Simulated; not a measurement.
# GaSb (F-43m): how G0W0 depends on its starting point

Aim: G0W0 for GaSb (F-43m) on several starting functionals, at one mesh, band count and screening cutoff.

Calculated with an electronic-structure code; G0W0 on several functionals, plane waves, PAW.

The database entry behind the starting cell differs from later determinations by our own check (about 0.4 % long), so it need not match the best structure at ambient conditions.

In doubt: masses and optical values from hybrid runs of this build are listed as unsure (step 3), which bears on the screening that GW takes from such a start.

### Step 1. Starting point

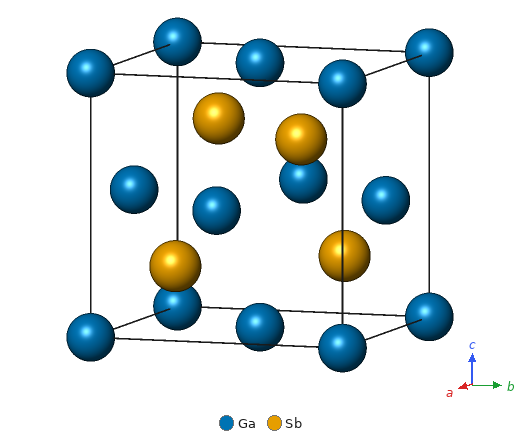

The starting structure, seen slightly off an axis (gallium blue, antimony orange). This picture shows the conventional cell, with its axes. Some periodic images of atoms are drawn too.

The cell and positions come from the Crystallography Open Database and are kept as given unless a step says otherwise. Spin-orbit coupling is left out unless a step names it.

### Step 2. G0W0 on r2SCAN

Now the one-shot GW correction: screening in the RPA, then the self-energy of the levels asked for. This step takes PAW set soft_1 files.

This step: G0W0 on r2SCAN, plane waves, PAW; PAW set soft_1.

File input.yaml:

```yaml
crystal:
  lattice:
    - [0.0, 3.059, 3.059]
    - [3.059, 0.0, 3.059]
    - [3.059, 3.059, 0.0]
  atoms:
    - { symbol: Ga, position: [0.0, 0.0, 0.0] }
    - { symbol: Sb, position: [0.25, 0.25, 0.25] }
kpoints:
  mp_grid: { grid: [4, 4, 4] }
hamiltonian:
  xc: r2scan
  pseudopotentials: { kind: paw, paw: { folder: soft_1 } }
scf:
  occupations: { method: fixed }
gw:
  n_empty_bands: 129
  ecut_chi: 100
  qp_bands: [v2, c2]
  qp_kpoints: band_edges
  screening: { model: contour_deformation }
```

Command:

```console
$ dft run input.yaml --threads 3 --pin off --max-ram 92160MiB --backend cuda --events-out ev --progress --plain --runs-dir out --devices 1 --max-vram 13GiB
```

Numbers of over 12 decimals in the logs are rounded to 6 here.

Output:

```text
GPUs: using 1 of 1 available (devices: 1).
Engine: dft, x86_64-unknown-linux-gnu
Pseudopotentials: kind: paw
Pseudopotential: Ga, paw, valence charge 13, recommended cutoff 500 eV (meta_gga), soft_1/Ga.paw
Pseudopotential: Sb, paw, valence charge 15, recommended cutoff 500 eV (meta_gga), soft_1/Sb.paw
Functional definition: r2SCAN
  parameter k0 = 0.174
  parameter k1 = 0.065
  parameter a1 = 4.9479
  exchange = r2scan_x(k0 = k0, k1 = k1, a1 = a1)
  correlation = r2scan_c
device memory: the entry about to start is reckoned to put 1.4 GiB on a device that reports 71.7 GiB free (of which the cap on the GPU budget leaves the run 13.0 GiB)
GPU FFT provider: cuFFT
GPU libraries: cuBLAS 13.8.2, cuFFT 12.4.0, cuSOLVER 12.3.4
Crystal: 2 atoms, lattice volume = 57.249 Å³
Basis set: ecut = 500 eV, 1459 PW (Γ), exchange–correlation on 128×128×128 points (64 copies of the dense FFT grid, shifted against one another)
Bands: 18, of which v1, the nominal top of the filled ones, is band 14 counted from 1 (13 counted from 0)
Symmetry: 24 space group operations
Space group: F-43m (ITA 216), of the structure as read, at distance tolerance 3.9e-5 Å
k-points: 8 of 64 (time reversal used)
Non-local potential: Ga, projectors of the file, l = 0: 2, l = 1: 2, l = 2: 3, l = 3: 1
Non-local potential: Sb, projectors of the file, l = 0: 2, l = 1: 2, l = 2: 2, l = 3: 1
PAW form: soft (Blöchl's): semilocal exchange-correlation on the pseudo side does not see the compensation charge
PAW frozen core: Ga, regenerated for the run's functional (the file was generated under x = pbe(κ = 0.804, μ = 0.219515), c = pbe(β = 0.066725))
PAW frozen core: Sb, regenerated for the run's functional (the file was generated under x = pbe(κ = 0.804, μ = 0.219515), c = pbe(β = 0.066725))
PAW one-centre angular grid: Ga, 590 points (default); XC on 160 Gauss nodes
PAW one-centre angular grid: Sb, 590 points (default); XC on 160 Gauss nodes
Initial density: superposition of atomic densities (chi_scale 0.1, normalization cell, long waves kept (reshape's long-wave potential 0.00 eV rms))
Initial wavefunctions: pseudopotential atomic-orbital guess
GPU buffer pool allocated for 32768 grid points (all kernels)
GPU transforms: local potential and band sums: pruned to the plane-wave sphere, on 32×32×32
Functional: x = r2scan, c = r2scan; τ floored in thin density (d = 2e-4 eV/Å³)
iter 1 solved again at ethr=1.86e-3 eV; its pass at ethr=3.10e-3 eV (dr2=5.21e-1 eV) is discarded
SCF iter   1: F=—  HF=-10289.702810 eV  |F-HF|=—  |Δ(HF+E_count)|=         —  Δρ=3.85e-2  dr2=5.19e-1  dr2_τ=5.50e-3  ethr=1.86e-3  ⟨swp⟩=1.0  Hψ=846  notcnv=0  defer=8
preconditioner: auto → none  [insulator: Δε(μ)=0.161 eV  Ē_g=15.509 eV  n_scr=14 (ndim 8)  ℏωp=20.8 eV  f_vac=0.007  ε∞_Penn≈2.8]
SCF iter   2: F=—  HF=-10289.739775 eV  |F-HF|=—  |Δ(HF+E_count)|=   3.70e-2  Δρ=1.79e-2  dr2=9.67e-2  dr2_τ=9.70e-4  ethr=1.85e-3  ⟨swp⟩=2.9  Hψ=224  notcnv=0  defer=8
SCF iter   3: F=—  HF=-10289.771728 eV  |F-HF|=—  |Δ(HF+E_count)|=   3.20e-2  Δρ=7.49e-3  dr2=2.68e-2  dr2_τ=1.47e-4  ethr=3.45e-4  ⟨swp⟩=2.2  Hψ=249  notcnv=0  defer=11
SCF iter   4: F=—  HF=-10289.758665 eV  |F-HF|=—  |Δ(HF+E_count)|=   1.31e-2  Δρ=7.61e-4  dr2=1.52e-4  dr2_τ=5.16e-6  ethr=9.56e-5  ⟨swp⟩=3.0  Hψ=267  notcnv=0  defer=12
SCF iter   5: F=—  HF=-10289.758753 eV  |F-HF|=—  |Δ(HF+E_count)|=   8.82e-5  Δρ=3.39e-4  dr2=2.38e-5  dr2_τ=5.14e-7  ethr=5.42e-7  ⟨swp⟩=2.0  Hψ=263  notcnv=0  defer=12
SCF iter   6: F=—  HF=-10289.758761 eV  |F-HF|=—  |Δ(HF+E_count)|=   8.10e-6  Δρ=3.93e-5  dr2=5.75e-7  dr2_τ=1.01e-8  ethr=8.48e-8  ⟨swp⟩=2.0  Hψ=256  notcnv=0  defer=7
SCF iter   7: F=-10289.758762 eV  HF=-10289.758762 eV  |F-HF|=2.49e-8  |Δ(HF+E_count)|=   1.80e-7  Δρ=1.10e-5  dr2=3.85e-8  dr2_τ=7.07e-10  ethr=3.57e-10  ⟨swp⟩=6.2  Hψ=679  notcnv=0
SCF 1 converged in 7 iterations: F = -10289.758762 eV  dr2 = 3.85e-8
  greatest PAW one-centre occupation: 0.994 electrons in one spin orbital (limit 2), on the Sb atom at site 1 (counted from 0), in its partial waves of l = 2
device memory: the entry about to start is reckoned to put 2.1 GiB on a device that reports 72.9 GiB free (of which the cap on the GPU budget leaves the run 13.0 GiB)
NSCF: frozen V_eff on 8 k-points
the band table was solved once the SCF had ended and its energy, with any forces and stress, was formed, with the checks that follow a solve (823 applications of the Hamiltonian). They found nothing against the state; the energy, forces and stress were not computed again (output.eigenvalues in the input reference)
device memory: the entry about to start is reckoned to put 2.5 GiB on a device that reports 71.2 GiB free (of which the cap on the GPU budget leaves the run 13.0 GiB)
NSCF: frozen V_eff on 8 k-points
G₀W₀ screening: q 1/8
[... further progress lines ...]
device memory: the entry about to start is reckoned to put 0.4 GiB on a device that reports 70.0 GiB free (of which the cap on the GPU budget leaves the run 13.0 GiB)
NSCF: frozen V_eff on 1 k-points
SCF converged after 7 iterations
Free energy (F): -10289.758762 eV
Harris-Foulkes:  -10289.758762 eV  (|F-HF|=2.49e-8)
Internal energy: -10289.758762 eV  (E = F + TS)
E sigma→0 (E₀):  -10289.758762 eV
Fermi energy:    7.663936 eV
--- Per-component energies (eV) ---
  E_band       = -275.260004
  E_kinetic    = 274.057263
  E_local      = -3383.442115  (includes V_loc(G=0)·N_el)
  E_nonlocal   = 300.372789
  E_hartree    = 1736.095601
  E_xc         = -146.965772
  E_vxc        = -151.234359  (∫ρ·V_xc dr)
  E_paw        = -6575.810460  (= ΣΔE_a)
  E_vpaw       = -795.781692  (= ΣTr[D̂ρ^β])
  E_aug_tail   = 0.000080  (compensation charges beyond the density's cutoff)
  E_vtau       = 8.574566  (kinetic-family band-sum trace: ∫τ·v_τ [+ j·A + Jᵃ·Aᵃ] dr)
  E_ewald      = -2493.919138
  E_core_change = -0.147008  (= ΣΔE_core)
  E_smearing   = -0.000000  (= −TS)
  E_closure    = 0.000000  (closes the sum)
  Σ components = -10289.758762   (vs F -10289.758762, Δ=0.00e0)
--- Band table (eV; the first three rows and the last of 8) ---
  k-point 0: bands = [... 10 lower, -4.2581, 7.6639, 7.6639, 7.6639, 8.1342, 10.6448, 10.6448, 10.6448]
  k-point 1: bands = [... 10 lower, -3.6066, 3.5688, 6.9278, 6.9278, 8.7654, 11.5589, 11.5589, 13.3164]
  k-point 2: bands = [... 10 lower, -2.5328, 1.0898, 6.4499, 6.4499, 8.3563, 11.6825, 11.6825, 14.5714]
  k-point 7: bands = [... 10 lower, -1.5989, 0.7695, 4.1843, 4.4117, 11.6862, 12.2816, 12.4793, 12.7647]
--- G₀W₀: contour deformation, 8 samples at zero and on the imaginary axis and 2 off it, 64 q-points, 129 empty bands' worth ---
  eigenvalues of the whole cell's RPA ε∞ on this k-mesh (on a slab, of 1 + 4πα/V) = 154.4435, 154.4435, 154.4435; static W/v taken at q = 0 is 0.006475
  bands read: the sum over 143 bands ends inside a degenerate multiplet in 2 slots, whose members it reads at an even weight; the widest, k=0: bands 142 to 144 (counted from 1) at 2/3 each
  gw.qp_kpoints: band_edges: 5 of 8 stored k-points solved, in 1 pass; an edge of the gap read off the rows below is read off those points alone
    valence top: of the k-points left out ik 5 came nearest to being solved in a further pass, in band 14 (counted from 1, as in the quasiparticle table): it holds the edge there only if its correction is more favourable than any solved in that band by at least 1.287 eV; those differ by 0.016 eV
    conduction bottom: of the k-points left out ik 4 came nearest to being solved in a further pass, in band 15 (counted from 1, as in the quasiparticle table): it holds the edge there only if its correction is more favourable than any solved in that band by at least 1.090 eV; those differ by 0.281 eV
    ik  band        ε_KS         Σx   Σc(E_QP)       V_xc       Z   E_QP_lin       E_QP  E_QP is
     0    13      7.6639   -15.6564     1.0160   -14.4051  0.7676     7.4268     7.4286  root
     0    14      7.6639   -15.6564     1.0160   -14.4051  0.7676     7.4268     7.4286  root
     0    15      8.1342   -11.6536    -3.9834   -15.8703  0.7707     8.3693     8.3675  root
     0    16     10.6448    -7.5756    -4.0433   -11.6823  0.7578    10.7083    10.7082  root
     1    13      6.9278   -15.1599     1.1695   -13.7553  0.7619     6.6907     6.6926  root
     1    14      6.9278   -15.1599     1.1695   -13.7553  0.7619     6.6907     6.6926  root
     1    15      8.7654    -9.2885    -3.8274   -13.2181  0.7700     8.8679     8.8675  root
     1    16     11.5589    -7.6051    -4.2702   -11.9069  0.7563    11.5905    11.5905  root
     2    13      6.4499   -15.1146     1.3677   -13.5029  0.7568     6.2037     6.2059  root
     2    14      6.4499   -15.1146     1.3677   -13.5029  0.7568     6.2037     6.2059  root
     2    15      8.3563    -9.2640    -3.7202   -13.0602  0.7731     8.4325     8.4322  root
     2    16     11.6825    -6.9979    -4.2871   -11.2547  0.7564    11.6523    11.6523  root
     3    13      5.9226   -14.6626     1.4583   -12.9581  0.7509     5.6752     5.6764  root
     3    14      5.9226   -14.6626     1.4583   -12.9581  0.7509     5.6752     5.6764  root
     3    15      9.1253    -7.4759    -3.7014   -11.1545  0.7717     9.1025     9.1025  root
     3    16     10.7033    -7.7082    -4.1747   -11.8469  0.7613    10.6674    10.6674  root
     6    13      4.9676   -14.5840     1.8693   -12.4640  0.7328     4.7141     4.7169  root
     6    14      4.9676   -14.5840     1.8693   -12.4640  0.7328     4.7141     4.7169  root
     6    15      8.7857    -7.5301    -3.6257   -11.1084  0.7748     8.7384     8.7383  root
     6    16      9.1383    -6.3467    -3.7416    -9.9287  0.7792     8.9795     8.9787  root
```

Elapsed: 15 s, on 1 × NVIDIA H100 80GB HBM3 (shared by 6 runs) with 3 threads of AMD EPYC 7R13 (Zen 3), shared host; peak memory 1.2 GiB.

Reading the cycles: dr2 is the Hartree energy of the density residual (eV), the measure of convergence; HF is the Harris–Foulkes estimate of the energy, which meets the free energy F at convergence.

Numbers from this step:

```
bands summed                                 : 143
RPA ε∞ on this mesh (eigenvalues)            : 154.4, 154.4, 154.4
plane waves in the screening matrix          : 137
q-points in the mesh                         : 64
G0W0 gap on the mesh                         : 0.9389 eV
k of the valence top                         : 0, 0, 0
k of the conduction bottom                   : 0, 0, 0
starting gap on the mesh                     : 0.4703 eV
Z at the valence top                         : 0.7676
Z at the conduction bottom                   : 0.7707
least direct G0W0 gap on the computed points : 0.9389 eV
```

The gap on the mesh goes from 0.47 eV to 0.94 eV, a correction of +0.47 eV. Between the two edge states, bare exchange in place of the xc potential would open the gap by 5.47 eV, and correlation takes back 5.00 eV.

### Step 3. G0W0 on HSE06

The same correction from a different start measures what one shot leaves open.

This step: G0W0 on HSE06, plane waves, PAW; PAW set soft_1.

Edit input.yaml of step 2 so:

```diff
@@ -11,3 +11,3 @@
 hamiltonian:
-  xc: r2scan
+  xc: hse06
   pseudopotentials: { kind: paw, paw: { folder: soft_1 } }
```

Output:

```text
GPUs: using 1 of 1 available (devices: 1).
[...]
davidson cushion auto → on  (no smearing: the cushion is to keep the highest requested band from converging to the state above it; pin scf.eigensolver.cushion to override)
[...]
GPU FFT provider: cuFFT
GPU libraries: cuBLAS 13.8.2, cuFFT 12.4.0, cuSOLVER 12.3.4
Crystal: 2 atoms, lattice volume = 57.249 Å³
Basis set: ecut = 420 eV, 1139 PW (Γ)
Bands: 18, of which v1, the nominal top of the filled ones, is band 14 counted from 1 (13 counted from 0)
Symmetry: 24 space group operations
[...]
k-points: 8 of 64 (time reversal used)
[...]
GPU buffer pool allocated for 27000 grid points (all kernels)
[...]
SCF iter   1: F=—  HF=-10267.731304 eV  |F-HF|=—  |Δ(HF+E_count)|=         —  Δρ=3.28e-2  dr2=4.37e-1  ethr=1.00e-1  ⟨swp⟩=5.0  Hψ=424  notcnv=0
[...]
SCF iter   8: F=-10267.716050 eV  HF=-10267.716050 eV  |F-HF|=1.83e-8  |Δ(HF+E_count)|=   1.84e-7  Δρ=4.41e-6  dr2=6.72e-9  ethr=2.02e-9  ⟨swp⟩=3.2  Hψ=429  notcnv=0
SCF 1 converged in 8 iterations: F = -10267.716050 eV  dr2 = 6.72e-9
[...]
GPU FFT provider: cuFFT
GPU libraries: cuBLAS 13.8.2, cuFFT 12.4.0, cuSOLVER 12.3.4
[...]
GPU buffer pool allocated for 27000 grid points (all kernels)
[...]
Free energy (F): -10272.590644 eV
Frozen-core exchange: fock
[...]
Internal energy: -10272.590644 eV  (E = F + TS)
E sigma→0 (E₀):  -10272.590644 eV
Fermi energy:    7.487417 eV
[...]
--- Band table (eV; the first three rows and the last of 8) ---
  k-point 0: bands = [... 10 lower, -5.0939, 7.4874, 7.4874, 7.4874, 8.3722, 10.9370]
  k-point 1: bands = [... 10 lower, -4.4122, 3.2413, 6.7433, 6.7433, 8.9926, 11.8548]
  k-point 2: bands = [... 10 lower, -3.2822, 0.5857, 6.2438, 6.2438, 8.5557, 11.9448]
  k-point 7: bands = [... 10 lower, -2.2996, 0.2625, 3.8777, 4.1290, 12.0239, 12.4689]
  guard bands above this table: 2 of the run's 18 bands. The solve was not asked for them (output.publish_guard_bands: true or output.eigenvalues: true publishes all)
[...]
0    13      7.4874   -15.5318     0.9793   -14.4265  0.7801     7.3610     7.3614  root
     0    14      7.4874   -15.5318     0.9793   -14.4265  0.7801     7.3610     7.3614  root
     0    15      8.3722   -11.4196    -3.9342   -15.4582  0.7833     8.4770     8.4766  root
     0    16     10.9370    -7.3763    -3.9580   -11.1979  0.7717    10.8010    10.8006  root
     1    13      6.7433   -15.0886     1.1238   -13.8397  0.7749     6.6178     6.6182  root
     1    14      6.7433   -15.0886     1.1238   -13.8397  0.7749     6.6178     6.6182  root
     1    15      8.9926    -9.0604    -3.7797   -12.8009  0.7826     8.9534     8.9533  root
     1    16     11.8548    -7.3616    -4.1737   -11.3664  0.7661    11.6864    11.6859  root
[...]
6    13      4.6970   -14.5404     1.7641   -12.6793  0.7505     4.5997     4.5999  root
     6    14      4.6970   -14.5404     1.7641   -12.6793  0.7505     4.5997     4.5999  root
     6    15      8.9607    -7.2414    -3.5799   -10.6542  0.7867     8.7943     8.7937  root
     6    16      9.2805    -6.1207    -3.6878    -9.5504  0.7900     9.0240     9.0225  root
```

The job ended after 25 s (1 × NVIDIA H100 80GB HBM3 (shared by 6 runs) with 3 threads; peak memory 1.2 GiB; 23 s of CPU time).

Numbers from this step:

```
bands summed                                 : 143
RPA ε∞ on this mesh (eigenvalues)            : 42.17, 42.17, 42.17
plane waves in the screening matrix          : 137
q-points in the mesh                         : 64
G0W0 gap on the mesh                         : 1.115 eV
k of the valence top                         : 0, 0, 0
k of the conduction bottom                   : 0, 0, 0
starting gap on the mesh                     : 0.8848 eV
Z at the valence top                         : 0.7801
Z at the conduction bottom                   : 0.7833
least direct G0W0 gap on the computed points : 1.115 eV
```

Against the run with 4×4×4 mesh, 129 empty bands, screening to 100 eV, PAW set soft_1 files on r2SCAN, the gap moves by +0.18 eV, while the start moved by +0.41 eV.

[end of part 1 of 2]

[Paths, hosts, dates, memory and timing lines, banners, echoed tables and standing remarks are left out of the program output.]

[Logs are printed without paths, hosts, clocks, repeated set-up lines and the standing remarks that a program may print on its own settings, such as how far it seeks lower states.]

[Runs of the session that timed out or met a known fault of the program may be left out.]

[Cells called generated may have been cut or substituted from an entry of the Crystallography Open Database or the Materials Project.]

[Hosts, paths, dates, database ids (printed as entryN), source tags and the programs' standing remarks are cut or masked in the printed files.]
